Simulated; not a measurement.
# The Be-Au system: small convex hull, by script

Wanted for the Be-Au system: a small convex hull.

The COD entry's cell or inner coordinates are ideal or old and differ from later refinements, so a difference from it is no clean test against experiment.

All numbers are computed with an electronic-structure code, driven from Python. Level of theory: DFT LDA, plane waves, PAW.

## Step 1: The structure

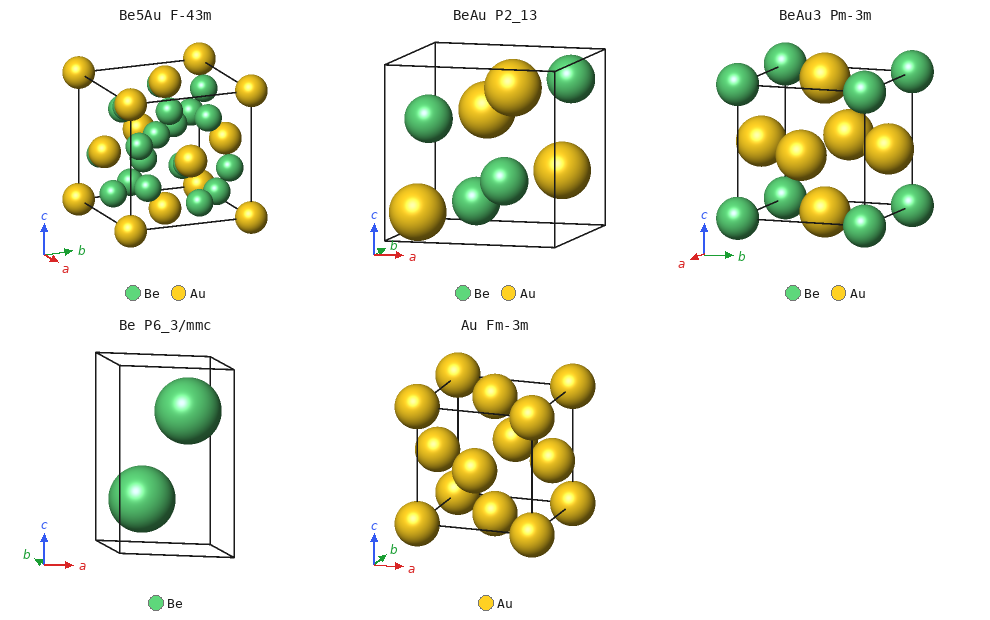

The starting structures, one conventional cell each, each at its own scale.

The script holds or builds the structure itself.

## Step 2: The script

File run_hull.py:

```python
"""Convex hull of a few Be-Au phases, after relaxing cells and atoms."""

from collections import Counter
import warnings

import dft as az
import numpy as np
import pandas as pd
from scipy.spatial import ConvexHull

PHASES = {
    "Be5Au F-43m": (
        [(0.0, 3.0485, 3.0485), (3.0485, 0.0, 3.0485), (3.0485, 3.0485, 0.0)],
        [
            ("Be", (0.625, 0.625, 0.625)),
            ("Be", (0.125, 0.625, 0.625)),
            ("Be", (0.625, 0.625, 0.125)),
            ("Be", (0.625, 0.125, 0.625)),
            ("Be", (0.25, 0.25, 0.25)),
            ("Au", (0.0, 0.0, 0.0)),
        ],
    ),
    "BeAu P2_13": (
        [(4.668, 0.0, 0.0), (0.0, 4.668, 0.0), (0.0, 0.0, 4.668)],
        [
            ("Be", (0.844, 0.844, 0.844)),
            ("Be", (0.656, 0.156, 0.344)),
            ("Be", (0.344, 0.656, 0.156)),
            ("Be", (0.156, 0.344, 0.656)),
            ("Au", (0.15, 0.15, 0.15)),
            ("Au", (0.35, 0.85, 0.65)),
            ("Au", (0.65, 0.35, 0.85)),
            ("Au", (0.85, 0.65, 0.35)),
        ],
    ),
    "BeAu3 Pm-3m": (
        [(4.01171, 0.0, 0.0), (0.0, 4.01171, 0.0), (0.0, 0.0, 4.01171)],
        [
            ("Be", (0.0, 0.0, 0.0)),
            ("Au", (0.0, 0.5, 0.5)),
            ("Au", (0.5, 0.0, 0.5)),
            ("Au", (0.5, 0.5, 0.0)),
        ],
    ),
    "Be": (
        [(2.2853, 0.0, 0.0), (-1.14265, 1.97913, 0.0), (0.0, 0.0, 3.5842)],
        [
            ("Be", (1 / 3, 2 / 3, 0.25)),
            ("Be", (2 / 3, 1 / 3, 0.75)),
        ],
    ),
    "Au": (
        [(0.0, 2.035, 2.035), (2.035, 0.0, 2.035), (2.035, 2.035, 0.0)],
        [
            ("Au", (0.0, 0.0, 0.0)),
        ],
    ),
}


def build(vectors, sites):
    crystal = az.Crystal(lattice=az.Lattice.of(vectors))
    for symbol, position in sites:
        crystal = crystal.atom(symbol, position)
    return crystal


def compute(name, crystal):
    calc = (
        crystal.calculation()
        .functional("lda")
        .basis(630)
        .scf(tolerance=1e-08)
        .kpoints(spacing=0.39)
        .occupations("fermi_dirac", width=0.05)
    )
    calc = calc.relax(force_tolerance=0.02, cell=True)
    return calc.run(threads=1)


def counts(outcome):
    return Counter(site.symbol for site in outcome.lattice.sites)

def formation_energy(outcome, mu):
    n = counts(outcome)
    return (outcome.report["energy_sigma0_ev"] - sum(k * mu[element] for element, k in n.items())) / sum(n.values())

warnings.simplefilter("ignore")

phases = {name: build(*cell) for name, cell in PHASES.items()}

done = {name: compute(name, crystal) for name, crystal in phases.items()}

# energy of one atom in its reference phase
references = {"Be": "Be", "Au": "Au"}
mu = {element: done[name].report["energy_sigma0_ev"] / len(done[name].lattice.sites) for element, name in references.items()}
points = sorted((counts(o)["Au"] / len(o.lattice.sites), formation_energy(o, mu), name) for name, o in done.items())

xy = np.array([(x, e) for x, e, _ in points] + [(0.5, 10.0)])
hull = sorted(tuple(xy[i]) for i in ConvexHull(xy).vertices if xy[i, 1] < 5)
rows = [(name, x, e, e - np.interp(x, *zip(*hull))) for x, e, name in points]
print(pd.DataFrame(rows, columns=["phase", "x(Au)", "E_form (eV/atom)", "above hull (eV/atom)"]).round(4).to_string(index=False))
print("on the hull of these phases:", ", ".join(row[0] for row in rows if row[3] < 1e-6))
```

## Step 3: Running it

The run is started by

```bash
$ python run_hull.py
```

Standard output:

```text
      phase  x(Au)  E_form (eV/atom)  above hull (eV/atom)
         Be 0.0000            0.0000                0.0000
Be5Au F-43m 0.1667           -0.1109                0.0000
 BeAu P2_13 0.5000           -0.1868                0.0000
BeAu3 Pm-3m 0.7500            0.0575                0.1509
         Au 1.0000            0.0000                0.0000
on the hull of these phases: Be, Be5Au F-43m, BeAu P2_13, Au
```

It took 55 s on 1 thread of AMD EPYC 7R43 (Zen 3), shared host; peak memory 0.54 GiB.

## Step 4: Run by run

One row for each of the 5 runs:

| run | system | space group at the end | energy (eV/atom) | from the elements (meV/atom) | final volume (Å³/atom) | pressure (GPa) | SCF cycles in all | CPU time (s) |
| --- | --- | --- | --- | --- | --- | --- | --- | --- |
| 1 | Be5Au (6 atoms) | F-43m | -2217.8126 | -110.9 | 9.04 | 0.04 | 24 | 7.2 |
| 2 | BeAu (8 atoms) | P2_13 | -6476.8110 | -186.8 | 12.34 | -0.02 | 28 | 32 |
| 3 | BeAu3 (4 atoms) | Pm-3m | -9670.7586 | 57.5 | 14.93 | 0.01 | 35 | 9.3 |
| 4 | Be (2 atoms) | P6_3/mmc | -88.2404 | 0.0 | 7.55 | 0.00 | 23 | 2.3 |
| 5 | Au (1 atom) | Fm-3m | -12865.0081 | 0.0 | 16.56 | 0.01 | 24 | 2.1 |

Energies are extrapolated to zero smearing width, as in the script. Totals carry meaning only in balanced differences at one level of theory.

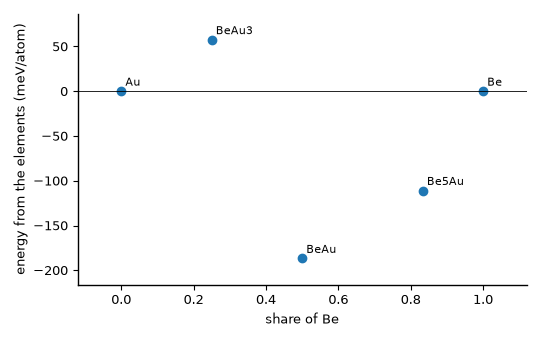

Energy from the elements against composition.

## Step 5: How the relaxation of run 1 went

The steps of the relaxation:

```csv
step,E - E(step 1) (eV/cell),largest force component (eV/Å),pressure (GPa),volume (Å³)
1,0.0000,0.0080,-6.26,56.66
2,-0.0489,0.0071,-0.65,54.46
3,-0.0493,0.0014,0.04,54.22
4,-0.0493,0.0014,0.04,54.22
```

Step 1 is the start. Step 4 repeats the geometry before it on a plane-wave basis chosen anew for that cell, so its energy need not be comparable with the rows above.

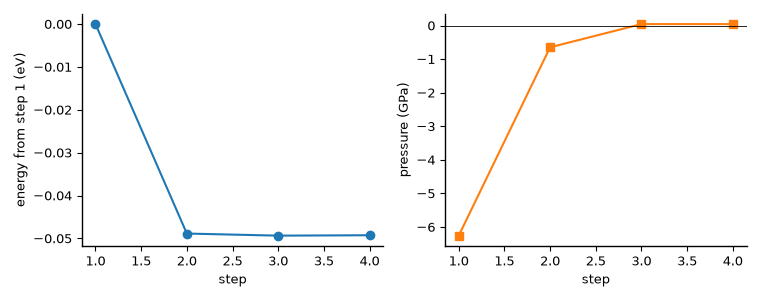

Energy and pressure along the relaxation.

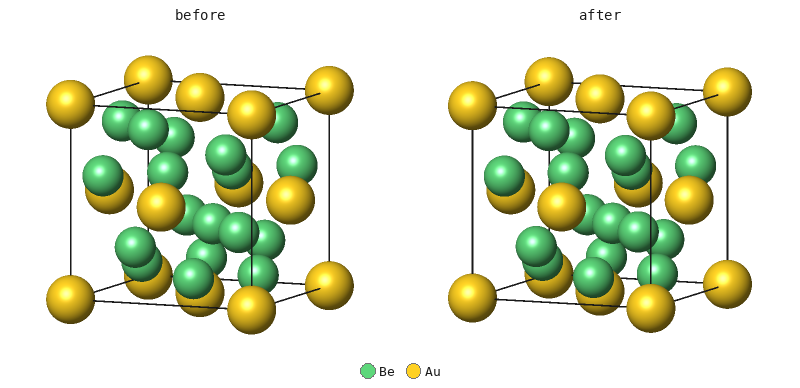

The structure before (left) and after (right) the relaxation, drawn at the same scale. The change is too small to see at this scale.

Lengths and angles in the start's conventional setting:

|  | before | after | change |
| --- | --- | --- | --- |
| a (Å) | 6.097 | 6.008 | -1.5 % |
| b (Å) | 6.097 | 6.008 | -1.5 % |
| c (Å) | 6.097 | 6.008 | -1.5 % |
| volume (Å³/atom) | 9.44 | 9.04 | -4.3 % |
| shortest distance (Å) | 2.156 | 2.122 | -1.6 % |
| space group (0.01 Å) | F-43m | F-43m | same |

The run keeps the 24 symmetry operations of the start, so it could not have lowered the symmetry.

## Step 6: The relaxation of run 4, step by step

Relaxation path:

```
step  E - E(step 1) (eV/cell)  largest force component (eV/Å)  pressure (GPa)  volume (Å³)
   1                   0.0000                          0.0000           -8.35        16.21
   2                  -0.0256                          0.0000           -3.74        15.56
   3                  -0.0309                          0.0000            0.44        15.05
   4                  -0.0310                          0.0000            0.00        15.11
   5                  -0.0310                          0.0000            0.00        15.10
   6                  -0.0310                          0.0000            0.00        15.10
```

Step 1 is the start. Step 6 repeats the geometry before it on a plane-wave basis chosen anew for that cell, so its energy need not be comparable with the rows above.

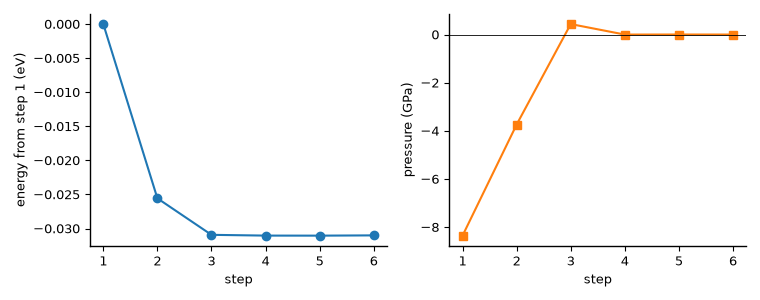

Energy and pressure along the relaxation.

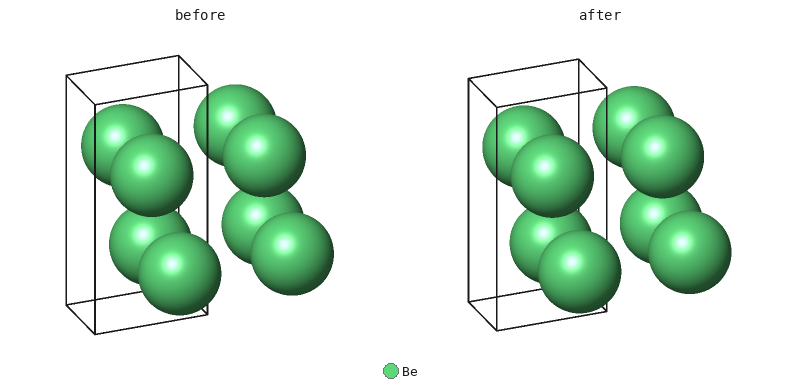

The structure before (left) and after (right) the relaxation, drawn at the same scale.

|  | before | after | change |
| --- | --- | --- | --- |
| a (Å) | 2.285 | 2.236 | -2.1 % |
| b (Å) | 2.285 | 2.236 | -2.1 % |
| c (Å) | 3.584 | 3.487 | -2.7 % |
| volume (Å³/atom) | 8.11 | 7.55 | -6.8 % |
| shortest distance (Å) | 2.225 | 2.170 | -2.5 % |
| space group (0.01 Å) | P6_3/mmc | P6_3/mmc | same |

Forces and stress were held to the start's 24 operations: a distortion of lower symmetry was not tested.

## Step 7: Results

| quantity | value |
| --- | --- |
| on the hull of these phases | Be, Be5Au F-43m, BeAu P2_13, Au |
| runs compared | 5 |
| energy of Be5Au (run 1) from the elements | -111 meV/atom |
| energy of BeAu (run 2) from the elements | -187 meV/atom |
| energy of BeAu3 (run 3) from the elements | 58 meV/atom |

**Reading.** Among these few phases the hull runs through Be, Be5Au F-43m, BeAu P2_13, Au; other phases, not tried, may lie lower. BeAu lies 187 meV/atom below its elements, the most of the cells tried. The dearest, run 2 (BeAu (8 atoms)), took some 15 times as long as run 5 (Au (1 atom)). In run 1, over 2 moves the cell shrank by 4.3 % in volume, and the space group stayed F-43m. In run 4, over 4 moves the cell shrank by 6.8 % in volume, and the space group stayed P6_3/mmc. Reading the output:
- For the metals among these cells the mesh is coarse, so their volumes and pressures are rough.
- The program warned that this SCF threshold is loose for forces or stresses.
- Spin-orbit coupling, which matters for elements this heavy, is left out.
- Differences under about 40 meV an atom lie within the error of mesh and functional, so such verdicts may flip; only the cells listed enter the hull.
